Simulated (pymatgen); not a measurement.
# Which form of Cu₂SeO₄?

Cu₂SeO₄ is shown here in two structures: monoclinic P2₁/c with a = 6.994 Å, b = 5.937 Å, c = 10.746 Å and β = 128.2°, and cubic P2₁3 with a = 9.031 Å; both cells were computed by DFT. Both are simulations from the crystal structure: Mo Kα radiation (0.7107 Å), from 2° to 16°, kinematic theory, B factors of 1.3 to 2.1 Å². Lines under 2 % of the strongest are left out.

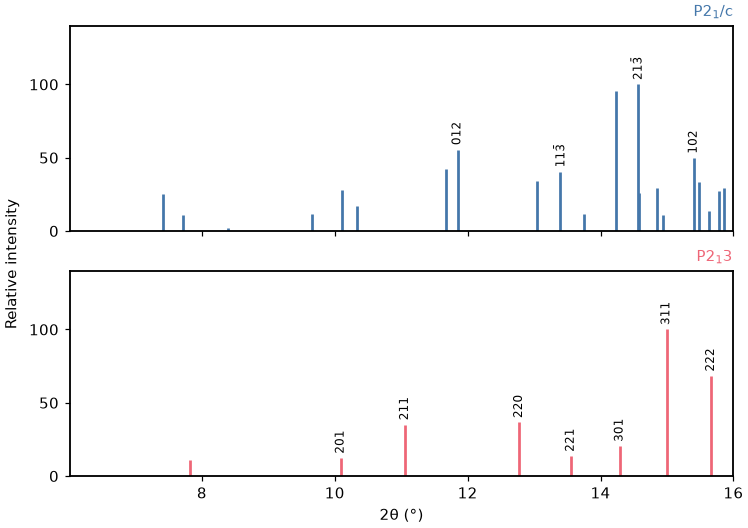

A line at 11.85° (56 %) points to P2₁/c: P2₁3 has none within 0.6° of it. A line at 11.06° (35 %) points to P2₁3: P2₁/c has none within 0.6° of it. The P2₁/c form takes 12.5 Å³ an atom, the P2₁3 form 13.2 Å³. The simulation doesn't tell which of the two is stable.

What the underlying runs cost (pymatgen, X-ray powder pattern, Cu2SeO4): 2 runs, 2.4 to 2.5 s each, on 1 thread of Arm Neoverse N1, shared host.
